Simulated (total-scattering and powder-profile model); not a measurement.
# Distances between atoms in Fe₂O₃: the function G(r)

Fe₂O₃, monoclinic, space group C2/c (No. 15); a = 8.723 Å, b = 5.036 Å, c = 5.428 Å and β = 122.4°. G(r) = 4πr(ρ(r) − ρ₀) was simulated for neutrons from the atoms' positions and thermal motion, cut at Q = 40 Å⁻¹ as a measurement would be.

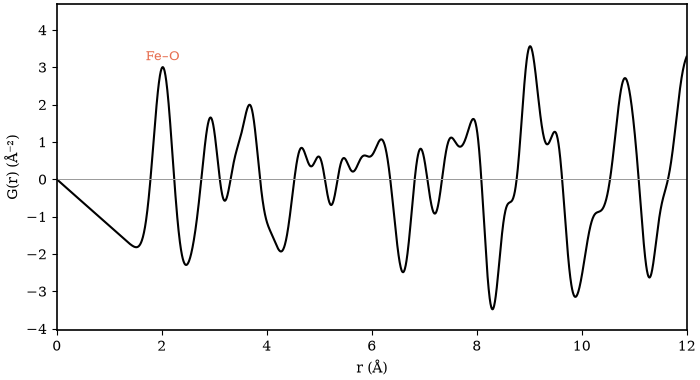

The first peak, at 2.02 Å, comes from Fe–O pairs: in the structure Fe has six O neighbours at 1.93 to 2.13 Å. Next come O–O pairs at 2.61 to 3.07 Å and Fe–Fe pairs at 2.90 to 2.97 Å. Below the first distance there are no pairs, so G(r) falls along −4πρ₀r, here with ρ₀ = 0.099 atoms/Å³.
